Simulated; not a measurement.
**SiO2 (P3_121): the host for defect calculations**

Aim: the runs on the perfect crystal SiO2 (P3_121) that a defect calculation needs first.

Program: an electronic-structure code. Level of theory: plane-wave PAW DFT, r2SCAN; single point of the host's primitive cell on a dense mesh; PAW set soft_1, in the first sound run; inputs show where later runs differ. Results are calculated unless marked as measured.

## (1) The starting structure

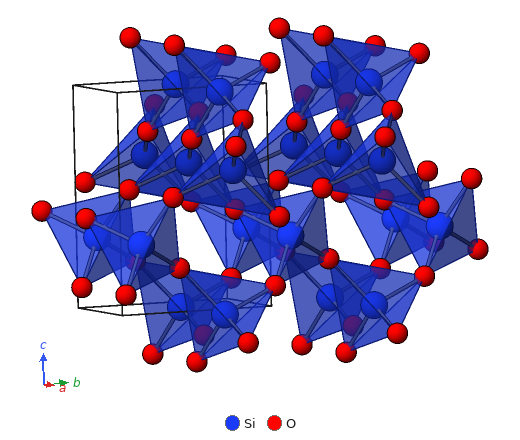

The cell as given, slightly off an axis (silicon blue, oxygen red). 2×2×1 cells are drawn. Some periodic images of atoms are drawn too.

## (2) Primitive cell on a dense mesh

A dense mesh gives the host's converged energy, against which the supercell's sampling is tested.

File dense/input.yaml:

```yaml
crystal:
  lattice:
    - [4.7734690051, 0.0, 0.0]
    - [-2.3867345026, 4.1339454226, 0.0]
    - [0.0, 0.0, 5.2540387201]
  atoms:
    - { symbol: Si, position: [0.5310287163, 0.5310287163, 0.0] }
    - { symbol: Si, position: [0.0, 0.4689712837, 0.6666666667] }
    - { symbol: Si, position: [0.4689712837, 0.0, 0.3333333333] }
    - { symbol: O, position: [0.2690380509, 0.413212997, 0.7845842363] }
    - { symbol: O, position: [0.586787003, 0.8558250538, 0.1179175696] }
    - { symbol: O, position: [0.1441749462, 0.7309619491, 0.4512509029] }
    - { symbol: O, position: [0.413212997, 0.2690380509, 0.2154157637] }
    - { symbol: O, position: [0.7309619491, 0.1441749462, 0.5487490971] }
    - { symbol: O, position: [0.8558250538, 0.586787003, 0.8820824304] }
basis:
  ecutwfc: 500
  xc_grid: 2
hamiltonian:
  xc: r2scan
  pseudopotentials: { kind: paw, paw: { folder: soft_1 } }
kpoints:
  mp_grid: { grid: [7, 7, 5] }
scf:
  occupations: { method: fermi_dirac, width: 0.01 }
  max_iter: 80
```

Launch:

```console
dft run input.yaml --threads 4 --pin off --max-ram 7536MiB --backend cpu --events-out ev --progress --plain --runs-dir out
```

Numbers of over 12 decimals in the logs are rounded to 6 here.

Output:

```text
Engine: dft, aarch64-unknown-linux-gnu
Pseudopotentials: kind: paw
Pseudopotential: Si, paw, valence charge 4, recommended cutoff 500 eV (meta_gga), soft_1/Si.paw
Pseudopotential: O, paw, valence charge 6, recommended cutoff 500 eV (meta_gga), soft_1/O.paw
Functional definition: r2SCAN
  parameter k0 = 0.174
  parameter k1 = 0.065
  parameter a1 = 4.9479
  exchange = r2scan_x(k0 = k0, k1 = k1, a1 = a1)
  correlation = r2scan_c
Crystal: 9 atoms, lattice volume = 103.679 Å³
Basis set: ecut = 500 eV, 2581 PW (Γ), exchange–correlation on 72×72×80 points (8 copies of the dense FFT grid, shifted against one another)
Bands: 33, of which v1, the nominal top of the filled ones, is band 24 counted from 1 (23 counted from 0)
Symmetry: 6 space group operations
Space group: P3121 (ITA 152), of the structure as read, at distance tolerance 4.7e-5 Å
k-points: 32 of 245 (time reversal used)
Non-local potential: Si, projectors of the file, l = 0: 2, l = 1: 2, l = 2: 1
Non-local potential: O, projectors of the file, l = 0: 2, l = 1: 2, l = 2: 1
PAW form: soft (Blöchl's): semilocal exchange-correlation on the pseudo side does not see the compensation charge
PAW frozen core: Si, regenerated for the run's functional (the file was generated under x = pbe(κ = 0.804, μ = 0.219515), c = pbe(β = 0.066725))
PAW frozen core: O, regenerated for the run's functional (the file was generated under x = pbe(κ = 0.804, μ = 0.219515), c = pbe(β = 0.066725))
PAW one-centre angular grid: Si, 302 points (default); XC on 160 Gauss nodes
PAW one-centre angular grid: O, 302 points (default); XC on 160 Gauss nodes
Initial density: superposition of atomic densities (chi_scale 0.1, normalization cell, long waves kept (reshape's long-wave potential 0.01 eV rms))
Initial wavefunctions: pseudopotential atomic-orbital guess
Functional: x = r2scan, c = r2scan; τ floored in thin density (d = 2e-4 eV/Å³)
SCF iter   1: F=—  HF=-5343.996003 eV  |F-HF|=—  |Δ(HF+E_count)|=         —  Δρ=1.47e-1  dr2=1.96e1  dr2_τ=2.44e0  ethr=3.10e-3  ⟨swp⟩=7.5  Hψ=5617  notcnv=0
preconditioner: auto → Resta (q_TF=auto, 2.400 Å⁻¹)  ε∞=2.5  [insulator: Δε(μ)=8.664 eV  Ē_g=20.340 eV  σ=0.010 eV  W_gap=1.00  n_scr=22 (ndim 8)  ℏωp=25.3 eV  f_vac=0.000  D(μ)=0.00/eV (n_scr^D=0)  ε∞_Penn≈2.5]
SCF iter   2: F=—  HF=-5339.246264 eV  |F-HF|=—  |Δ(HF+E_count)|=    4.75e0  Δρ=4.68e-2  dr2=1.23e0  dr2_τ=3.79e-1  ethr=3.10e-3  ⟨swp⟩=4.0  Hψ=2776  notcnv=0  defer=86
SCF iter   3: F=—  HF=-5339.622043 eV  |F-HF|=—  |Δ(HF+E_count)|=   3.76e-1  Δρ=2.28e-2  dr2=2.92e-1  dr2_τ=2.16e-2  ethr=2.56e-3  ⟨swp⟩=3.1  Hψ=1366  notcnv=0  defer=54
automatic band count: iteration 3 solves 32 bands in place of 33: the levels show a gap, and the empty bands left out lie too high to hold charge; the band table lists the bands solved (type scf.n_extra_bands for more)
SCF iter   4: F=—  HF=-5339.664954 eV  |F-HF|=—  |Δ(HF+E_count)|=   4.29e-2  Δρ=1.78e-3  dr2=1.85e-3  dr2_τ=3.17e-4  ethr=6.08e-4  ⟨swp⟩=4.0  Hψ=2133  notcnv=0  defer=54
SCF iter   5: F=—  HF=-5339.666438 eV  |F-HF|=—  |Δ(HF+E_count)|=   1.48e-3  Δρ=2.39e-4  dr2=6.54e-5  dr2_τ=8.12e-6  ethr=3.85e-6  ⟨swp⟩=3.1  Hψ=2151  notcnv=0  defer=61
SCF iter   6: F=—  HF=-5339.666505 eV  |F-HF|=—  |Δ(HF+E_count)|=   6.75e-5  Δρ=4.72e-5  dr2=1.77e-6  dr2_τ=2.68e-7  ethr=1.36e-7  ⟨swp⟩=2.4  Hψ=1722  notcnv=0  defer=29
automatic band count: iteration 6 solves 31 bands in place of 32: the levels show a gap, and the empty bands left out lie too high to hold charge; the band table lists the bands solved (type scf.n_extra_bands for more)
SCF iter   7: F=-5339.666507 eV  HF=-5339.666507 eV  |F-HF|=2.83e-8  |Δ(HF+E_count)|=   1.76e-6  Δρ=6.65e-6  dr2=4.36e-8  dr2_τ=5.47e-9  ethr=2.16e-10  ⟨swp⟩=3.2  Hψ=2661  notcnv=0
SCF 1 converged in 7 iterations: F = -5339.666507 eV  dr2 = 4.36e-8
  greatest PAW one-centre occupation: 0.874 electrons in one spin orbital (limit 2), on the O atom at site 8 (counted from 0), in its partial waves of l = 0
SCF converged after 7 iterations
Free energy (F): -5339.666507 eV
Harris-Foulkes:  -5339.666507 eV  (|F-HF|=2.83e-8)
Internal energy: -5339.666507 eV  (E = F + TS)
E sigma→0 (E₀):  -5339.666507 eV
Fermi energy:    6.462263 eV
--- Per-component energies (eV) ---
  E_band       = -213.107140
  E_kinetic    = 1194.143664
  E_local      = -2863.565663  (includes V_loc(G=0)·N_el)
  E_nonlocal   = 380.698088
  E_hartree    = 1050.351032
  E_xc         = -595.604725
  E_vxc        = -784.717746  (∫ρ·V_xc dr)
  E_paw        = -2554.695393  (= ΣΔE_a)
  E_vpaw       = -288.936140  (= ΣTr[D̂ρ^β])
  E_aug_tail   = 0.001750  (compensation charges beyond the density's cutoff)
  E_vtau       = 48.571874  (kinetic-family band-sum trace: ∫τ·v_τ [+ j·A + Jᵃ·Aᵃ] dr)
  E_ewald      = -1950.574314
  E_core_change = -0.420946  (= ΣΔE_core)
  E_smearing   = -0.000000  (= −TS)
  E_closure    = 0.000000  (closes the sum)
  Σ components = -5339.666507   (vs F -5339.666507, Δ=0.00e0)
```

Run time: 5.2 s. Hardware: 4 threads of Arm Neoverse V1, shared host; peak memory 0.42 GiB.

The column dr2 measures how far the density is from self-consistency, as an energy; F and HF (Harris–Foulkes) agree once it is small.

## (3) Self-consistent run

This step: plane-wave PAW DFT, r2SCAN; single point of the defect-free supercell, a test of its k-points; PAW set soft_1.

System of this step: SiO2 (P3_121). The cell holds 72 atoms: 24 Si and 48 O. Its edges and angles: a = 9.547 Å, b = 9.547 Å, c = 10.508 Å, α = 90.0°, β = 90.0°, γ = 120.0°.

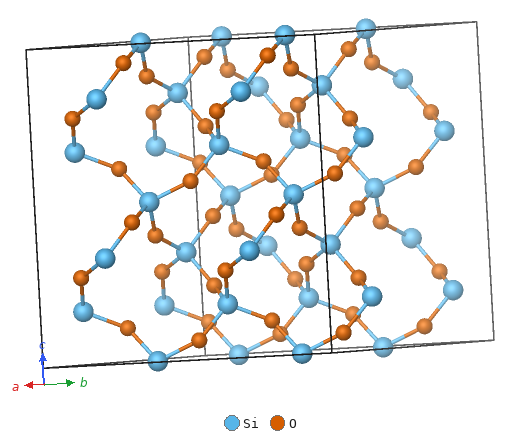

The cell of this step (silicon blue, oxygen orange). Some periodic images of atoms are drawn too.

File pristine.sampling/input.yaml:

```yaml
crystal:
  lattice:
    - [9.5469380103, 0.0, 0.0]
    - [-4.7734690051, 8.2678908453, 0.0]
    - [0.0, 0.0, 10.5080774401]
  atoms:
    - { symbol: Si, position: [0.2655143582, 0.2655143582, 0.0] }
    - { symbol: Si, position: [0.0, 0.2344856418, 0.3333333334] }
    - { symbol: Si, position: [0.2344856418, 0.0, 0.1666666666] }
    - { symbol: O, position: [0.1345190254, 0.2066064985, 0.3922921182] }
    - { symbol: O, position: [0.2933935015, 0.4279125269, 0.0589587848] }
    - { symbol: O, position: [0.0720874731, 0.3654809746, 0.2256254514] }
    - { symbol: O, position: [0.2066064985, 0.1345190254, 0.1077078818] }
    - { symbol: O, position: [0.3654809746, 0.0720874731, 0.2743745486] }
    - { symbol: O, position: [0.4279125269, 0.2933935015, 0.4410412152] }
    - { symbol: Si, position: [0.2655143582, 0.2655143582, 0.5] }
    - { symbol: Si, position: [0.0, 0.2344856418, 0.8333333333] }
    - { symbol: Si, position: [0.2344856418, 0.0, 0.6666666666] }
    - { symbol: O, position: [0.1345190254, 0.2066064985, 0.8922921182] }
    - { symbol: O, position: [0.2933935015, 0.4279125269, 0.5589587848] }
    - { symbol: O, position: [0.0720874731, 0.3654809746, 0.7256254514] }
    - { symbol: O, position: [0.2066064985, 0.1345190254, 0.6077078818] }
    - { symbol: O, position: [0.3654809746, 0.0720874731, 0.7743745486] }
    - { symbol: O, position: [0.4279125269, 0.2933935015, 0.9410412152] }
    - { symbol: Si, position: [0.2655143582, 0.7655143582, 0.0] }
    - { symbol: Si, position: [0.0, 0.7344856418, 0.3333333334] }
    - { symbol: Si, position: [0.2344856418, 0.5, 0.1666666666] }
    - { symbol: O, position: [0.1345190254, 0.7066064985, 0.3922921182] }
    - { symbol: O, position: [0.2933935015, 0.9279125269, 0.0589587848] }
    - { symbol: O, position: [0.0720874731, 0.8654809746, 0.2256254514] }
    - { symbol: O, position: [0.2066064985, 0.6345190254, 0.1077078818] }
    - { symbol: O, position: [0.3654809746, 0.5720874731, 0.2743745486] }
    - { symbol: O, position: [0.4279125269, 0.7933935015, 0.4410412152] }
    - { symbol: Si, position: [0.2655143582, 0.7655143582, 0.5] }
    - { symbol: Si, position: [0.0, 0.7344856418, 0.8333333333] }
    - { symbol: Si, position: [0.2344856418, 0.5, 0.6666666666] }
    - { symbol: O, position: [0.1345190254, 0.7066064985, 0.8922921182] }
    - { symbol: O, position: [0.2933935015, 0.9279125269, 0.5589587848] }
    - { symbol: O, position: [0.0720874731, 0.8654809746, 0.7256254514] }
    - { symbol: O, position: [0.2066064985, 0.6345190254, 0.6077078818] }
    - { symbol: O, position: [0.3654809746, 0.5720874731, 0.7743745486] }
    - { symbol: O, position: [0.4279125269, 0.7933935015, 0.9410412152] }
    - { symbol: Si, position: [0.7655143582, 0.2655143582, 0.0] }
    - { symbol: Si, position: [0.5, 0.2344856418, 0.3333333334] }
    - { symbol: Si, position: [0.7344856418, 0.0, 0.1666666666] }
    - { symbol: O, position: [0.6345190254, 0.2066064985, 0.3922921182] }
    - { symbol: O, position: [0.7933935015, 0.4279125269, 0.0589587848] }
    - { symbol: O, position: [0.5720874731, 0.3654809746, 0.2256254514] }
    - { symbol: O, position: [0.7066064985, 0.1345190254, 0.1077078818] }
    - { symbol: O, position: [0.8654809746, 0.0720874731, 0.2743745486] }
    - { symbol: O, position: [0.9279125269, 0.2933935015, 0.4410412152] }
    - { symbol: Si, position: [0.7655143582, 0.2655143582, 0.5] }
    - { symbol: Si, position: [0.5, 0.2344856418, 0.8333333333] }
    - { symbol: Si, position: [0.7344856418, 0.0, 0.6666666666] }
    - { symbol: O, position: [0.6345190254, 0.2066064985, 0.8922921182] }
    - { symbol: O, position: [0.7933935015, 0.4279125269, 0.5589587848] }
    - { symbol: O, position: [0.5720874731, 0.3654809746, 0.7256254514] }
    - { symbol: O, position: [0.7066064985, 0.1345190254, 0.6077078818] }
    - { symbol: O, position: [0.8654809746, 0.0720874731, 0.7743745486] }
    - { symbol: O, position: [0.9279125269, 0.2933935015, 0.9410412152] }
    - { symbol: Si, position: [0.7655143582, 0.7655143582, 0.0] }
    - { symbol: Si, position: [0.5, 0.7344856418, 0.3333333334] }
    - { symbol: Si, position: [0.7344856418, 0.5, 0.1666666666] }
    - { symbol: O, position: [0.6345190254, 0.7066064985, 0.3922921182] }
    - { symbol: O, position: [0.7933935015, 0.9279125269, 0.0589587848] }
    - { symbol: O, position: [0.5720874731, 0.8654809746, 0.2256254514] }
    - { symbol: O, position: [0.7066064985, 0.6345190254, 0.1077078818] }
    - { symbol: O, position: [0.8654809746, 0.5720874731, 0.2743745486] }
    - { symbol: O, position: [0.9279125269, 0.7933935015, 0.4410412152] }
    - { symbol: Si, position: [0.7655143582, 0.7655143582, 0.5] }
    - { symbol: Si, position: [0.5, 0.7344856418, 0.8333333333] }
    - { symbol: Si, position: [0.7344856418, 0.5, 0.6666666666] }
    - { symbol: O, position: [0.6345190254, 0.7066064985, 0.8922921182] }
    - { symbol: O, position: [0.7933935015, 0.9279125269, 0.5589587848] }
    - { symbol: O, position: [0.5720874731, 0.8654809746, 0.7256254514] }
    - { symbol: O, position: [0.7066064985, 0.6345190254, 0.6077078818] }
    - { symbol: O, position: [0.8654809746, 0.5720874731, 0.7743745486] }
    - { symbol: O, position: [0.9279125269, 0.7933935015, 0.9410412152] }
basis:
  ecutwfc: 500
  xc_grid: 2
hamiltonian:
  xc: r2scan
  pseudopotentials: { kind: paw, paw: { folder: soft_1 } }
kpoints:
  mp_grid: { grid: [1, 1, 1], shift: [0.25, 0.25, 0.25] }
scf:
  occupations: { method: fermi_dirac, width: 0.01 }
  max_iter: 80
```

Output:

```text
[...]
Crystal: 72 atoms, lattice volume = 829.435 Å³
Basis set: ecut = 500 eV, 21033 PW (Γ), exchange–correlation on 144×144×160 points (8 copies of the dense FFT grid, shifted against one another)
Bands: 264, of which v1, the nominal top of the filled ones, is band 192 counted from 1 (191 counted from 0)
Symmetry: 8 space group operations
k-points: 1
[...]
SCF iter   1: F=—  HF=-42751.976817 eV  |F-HF|=—  |Δ(HF+E_count)|=         —  Δρ=1.47e-1  dr2=1.57e2  dr2_τ=1.95e1  ethr=3.10e-3  ⟨swp⟩=6.0  Hψ=1183  notcnv=0  defer=23
[...]
SCF iter   8: F=-42717.341477 eV  HF=-42717.341477 eV  |F-HF|=6.63e-8  |Δ(HF+E_count)|=   4.71e-6  Δρ=7.70e-6  dr2=3.92e-7  dr2_τ=3.07e-8  ethr=2.16e-10  ⟨swp⟩=2.0  Hψ=787  notcnv=0
SCF 1 converged in 8 iterations: F = -42717.341477 eV  dr2 = 3.92e-7
[...]
SCF converged after 8 iterations
Free energy (F): -42717.341477 eV
[...]
Internal energy: -42717.341477 eV  (E = F + TS)
E sigma→0 (E₀):  -42717.341477 eV
Fermi energy:    6.854484 eV
[...]
```

It took 16 s on 4 threads; peak memory 1.8 GiB; 60 s of CPU time.

Numbers from this step:

- energy over dense mesh: -1.31e-4 eV/atom

(Part 1 of 3 ends here.)

[Logs are printed without paths, hosts, clocks, repeated set-up lines and the standing remarks that a program may print on its own settings, such as how far it seeks lower states.]

[Hosts, paths, dates, database ids (printed as entryN), source tags and the programs' standing remarks are cut or masked in the printed files.]

[Runs of the host that timed out are not shown.]

[For some hosts the program warned that the k-mesh of the response run may be too coarse for force constants and the static dielectric constant; such warnings are not always shown.]
